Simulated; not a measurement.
# The substitutional impurity I_S in CdS (P6_3mc) at charge 0, part 2 of 2

Wanted: the geometry of I_S at charge 0 in CdS (P6_3mc), and the states that it brings. We take a cell of 72 host atoms with 1 S taken out and 1 I put in.

Plane-wave PAW DFT, r2SCAN; relaxation and single points of a defect supercell.

So far: Set-up; Relaxing the atoms, r2SCAN.

**3. Single point**

Level of this step: plane-wave PAW DFT, r2SCAN; single point of a neutral defect supercell on the structure relaxed with r2SCAN; PAW set soft_1.

The relaxed structure is kept and the sampling changed to a 2×2×2 shifted mesh. This run also reports how far each state near the gap is spread, and the spin density at the nuclei.

The sampling is now a 2×2×2 shifted mesh.

Input file q0_M1.point/input.yaml:

```yaml
crystal:
  checkpoint: "../q0_M1.relax.run"
  host: checkpoint
basis:
  ecutwfc: 500
  xc_grid: 2
hamiltonian:
  xc: r2scan
  pseudopotentials: { kind: paw, paw: { folder: soft_1 } }
kpoints:
  mp_grid: { grid: [2, 2, 2], shift: [0.5, 0.5, 0.5] }
magnetization:
  spin_polarized: true
  initial_magnetization: 1
  spin_locking: { lock_magnetization: hard }
scf:
  occupations: { method: fermi_dirac, width: 0.01 }
  max_iter: 60
output:
  forces: true
  eigenvalues: true
  charged_corrections:
    epsilon: [6.29, 6.29, 6.38]
    static_epsilon: [9.82, 9.82, 10.49]
    defect_position: [0.555556, 0.444444, 0.438447]
  eigenstates: { localisation: true }
  populations: true
  efg: {}
  band_densities: [{ bands: [v1, v1] }, { bands: [c1, c1] }]
  write_density: true
  write_potential: true
  volumetric_format: npy
  elf: true
checkpoint:
  read: "../q0_M1.relax.run"
  write: "../q0_M1.point.run"
  compress: false
  write_wavefunctions: false
  write_every: 100000
```

Launch:

```bash
$ dft run input.yaml --threads 32 --pin off --max-ram 56524MiB --backend cuda --events-out ev --progress --plain --runs-dir out --max-vram 78GiB
```

Numbers of over 12 decimals in the logs are rounded to 6 here.

The program printed:

```text
[...]
crystal.checkpoint: the structure is that of <dir>, a `relax` run, at its step 8: its result, under r2scan at a charge of 0 e; 72 atoms read, 0 with a starting moment; crystal.structure_sha256 for this input is
Cd, I: output.efg is read without spin–orbit coupling, which moves field gradients at and beside such atoms by some per cent and up to a factor of two; PAW files take it under magnetization.noncollinear and magnetization.spin_orbit
[...]
Crystal: 72 atoms, lattice volume = 1829.073 Å³
Basis set: ecut = 500 eV, 46549 PW (Γ), exchange–correlation on 192×192×200 points (8 copies of the dense FFT grid, shifted against one another)
Bands: 569, of which v1, the nominal top of the filled ones, is band 474 counted from 1 (473 counted from 0)
Symmetry: 1 space group operations
[...]
k-points: 4 of 8 (time reversal used)
[...]
Stability of the state it starts from, as read at its close in the collinear treatment: not read, because the mixer in use, unlike msr1, does not test its closes by its own steps (another_mixer); its run was given moments
Starting moments: Σ|m| = 1 μB on 72 of 72 sites; this step starts from the density that it was given
[...]
SCF 1 converged in 10 iterations: F = -336944.809586 eV  dr2 = 1.51e-8
[...]
SCF converged after 10 iterations
[...]
--- Löwdin populations: 72 sites ---
  site symbol       q [e]    m [muB]
     0     Cd     18.7118     0.0171
     1     Cd     18.7109     0.0142
     2      S      7.1112     0.0108
  [... 7 atoms left out ...]
    10      S      7.1113     0.0110
  [... 15 atoms left out ...]
    26      S      7.1116     0.0110
  [... 2 atoms left out ...]
    29     Cd     18.7432     0.0196
  [... 2 atoms left out ...]
    32     Cd     18.7400     0.0168
  [... 1 atom left out ...]
    34      I     17.5559     0.0052
  [... 2 atoms left out ...]
    37     Cd     18.7435     0.0195
  [... 4 atoms left out ...]
    42      S      7.1114     0.0110
  [... 18 atoms left out ...]
    61     Cd     18.7438     0.0199
  [... 4 atoms left out ...]
    66      S      7.1110     0.0108
  [... 5 atoms left out ...]
  spilling = 0.006951 (of n_electrons = 947.000000)
--- Band densities, each state counted as filled ---
  window                                       electrons  max residual (eV)  cut levels
  bands: [v1, v1]                    1.000000 + 1.000000             4.4e-4           0
  bands: [c1, c1]                    1.000000 + 1.000000             4.2e-4           0
```

The job ended after 21 s (1 × NVIDIA GB200 with 32 threads of Arm Neoverse V2, shared host; peak memory 6 GiB).

Under r2SCAN at a 2×2×2 shifted mesh the largest force component on this structure is 0.02 eV/Å.

States next to the filling edge at the first k-point, on the run's own zero (eigenstates.tsv). The participation number counts the atoms that a state is spread over, of 72; bands count from 0.

| spin | band | energy (eV) | occupation | participation | largest share on | share |
| --- | --- | --- | --- | --- | --- | --- |
| down | 467 | 6.000 | 1.00 | 45.2 | S71 | 0.05 |
| down | 468 | 6.034 | 1.00 | 43.5 | S31 | 0.05 |
| down | 469 | 6.046 | 1.00 | 48.1 | S15 | 0.05 |
| down | 470 | 6.060 | 1.00 | 42.1 | S44 | 0.04 |
| down | 471 | 6.204 | 1.00 | 48.2 | S20 | 0.03 |
| down | 472 | 6.247 | 1.00 | 47.4 | S23 | 0.04 |
| down | 473 | 9.145 | 0.00 | 71.2 | Cd37 | 0.02 |
| down | 474 | 9.712 | 0.00 | 54.9 | Cd30 | 0.04 |
| down | 475 | 9.741 | 0.00 | 58.2 | Cd38 | 0.04 |
| down | 476 | 9.985 | 0.00 | 69.4 | Cd33 | 0.02 |
| down | 477 | 10.223 | 0.00 | 54.0 | Cd33 | 0.06 |
| up | 468 | 6.022 | 1.00 | 43.5 | S31 | 0.05 |
| up | 469 | 6.035 | 1.00 | 48.1 | S15 | 0.05 |
| up | 470 | 6.049 | 1.00 | 42.0 | S44 | 0.04 |
| up | 471 | 6.193 | 1.00 | 48.2 | S20 | 0.03 |
| up | 472 | 6.236 | 1.00 | 47.4 | S23 | 0.04 |
| up | 473 | 9.114 | 1.00 | 71.1 | Cd37 | 0.02 |
| up | 474 | 9.681 | 0.00 | 54.6 | Cd30 | 0.04 |
| up | 475 | 9.711 | 0.00 | 58.2 | Cd38 | 0.04 |
| up | 476 | 9.956 | 0.00 | 69.3 | Cd33 | 0.02 |
| up | 477 | 10.198 | 0.00 | 53.2 | Cd33 | 0.06 |
| up | 478 | 10.223 | 0.00 | 44.9 | Cd62 | 0.08 |

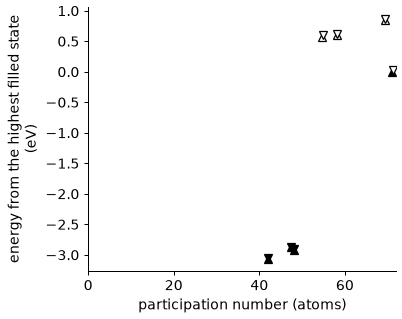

States next to the filling edge at the first k-point: energy against spread. Filled marks are occupied, open marks empty; triangles up and down are the spins.

Valence electrons by atom (Löwdin), nearest atoms first, with the excess over far atoms of the same element, which can also hold differences between inequivalent host sites (the log counts sites from 0):

| atom | distance from the centre (Å) | electrons | excess |
| --- | --- | --- | --- |
| I35 | 0.04 | 17.556 | - |
| Cd30 | 2.93 | 18.743 | 0.029 |
| Cd38 | 2.95 | 18.744 | 0.029 |
| Cd62 | 2.95 | 18.744 | 0.029 |
| Cd33 | 3.05 | 18.740 | 0.025 |
| S3 | 4.19 | 7.111 | -0.007 |
| S27 | 4.19 | 7.112 | -0.006 |
| S11 | 4.19 | 7.111 | -0.007 |

The atoms' spheres hold 0.48 of the 1 μB, none over 0.02 μB.

Contact couplings A = (2/3) μ0 ge μB gN μN ρs / (2S h), for each element's most abundant magnetic isotope:

| atom | isotope | distance from the centre (Å) | contact spin density (e/Å³) | A (MHz) |
| --- | --- | --- | --- | --- |
| Cd37 | 111Cd | 4.23 | 2.32 | -327.3 |
| Cd62 | 111Cd | 2.95 | 1.75 | -247.5 |
| Cd30 | 111Cd | 2.93 | 1.73 | -244.2 |
| Cd38 | 111Cd | 2.95 | 1.69 | -237.9 |
| Cd70 | 111Cd | 4.91 | 1.64 | -231.8 |
| Cd6 | 111Cd | 4.90 | 1.64 | -231.4 |
| Cd54 | 111Cd | 4.90 | 1.64 | -230.9 |
| Cd65 | 111Cd | 4.91 | 1.56 | -219.5 |
| Cd41 | 111Cd | 4.90 | 1.56 | -219.4 |
| Cd57 | 111Cd | 4.92 | 1.55 | -219.1 |

From the caveats of place-levels on the r2SCAN run of this state at a 2×2×2 shifted mesh, each cut to its opening words:

- charge 0 (1 μB): a band-filling correction moves a carrier to the host's band edge, which changes its energy by -0.667 eV
- charge 0 (1 μB): its displacements don't fall off away from the defect: farther atoms stand 0.024 Å off the host's places
- charge 0 (1 μB): its moments are held at its close (magnetization.spin_locking), by a field of 0.212 eV a Bohr magneton, and its energy and levels are of the state that this [...]
- charge 0 (1 μB): flagged: stability check not made

**4. What came out**

| Quantity | Value |
| --- | --- |
| charge | 0 |
| total moment | 1.00 μB, locked in the input |
| energy gained in the first finished relaxation of this state as set up | 2.84 eV, from the randomly displaced start |
| largest displacement from the ideal sites | 0.49 Å |
| neighbours of I35 | Cd 2.95, Cd 2.95, Cd 2.96, Cd 3.01, S 4.19, S 4.19, S 4.19, S 4.19, S 4.19, S 4.19, S 4.20, S 4.20, S 4.20, S 4.25 Å |
| move of I35 off its site | 0.03 Å |
| states at the filling edge | highest filled above lowest empty |

In words: At charge 0 the cell relaxes by 2.84 eV from its start (a figure that depends in part on that start) in its first finished relaxation; after the last one (r2SCAN) atoms stand up to 0.49 Å from the ideal sites. place-levels (r2SCAN) holds charge 0 at 1 μB, and puts (+1/0) at 1.64 eV (with band filling) and (0/−1) at 1.64 eV (with band filling) above the valence top, with a gap of 1.63 eV. The energy fell by 2.845 eV from the randomly displaced start; against the sites as typed, Cd33 ends farthest off, by 0.49 Å, once the mean shift is taken out. Under r2SCAN at a 2×2×2 shifted mesh, the highest filled level lies above the lowest empty one, over k-points or spin channels, under a smearing of 0.01 eV. Under r2SCAN at a 2×2×2 shifted mesh, the place-levels run that reads this state adds a band-filling term of -0.67 eV, which it does where it finds carriers beyond a band edge of the host. Under r2SCAN the spin or a carrier reads as spread out; as far as it is, those hyperfine couplings shrink as the cell grows and aren't those of a centre alone. What this leaves open: r2SCAN makes the gap too small and tends to spread out bound carriers; spin–orbit coupling, which can matter with heavy atoms, is left out.

[Logs are printed without paths, hosts, clocks, repeated set-up lines and the standing remarks that a program may print on its own settings, such as how far it seeks lower states.]

[Hosts, paths, dates, database ids (printed as entryN), source tags and the programs' standing remarks are cut or masked in the printed files.]

[A defect's name tells the site on which it was built; relaxed atoms can leave that site.]

[For some hosts the program warned that the k-mesh of the response run may be too coarse for force constants and the static dielectric constant; such warnings are not shown here.]
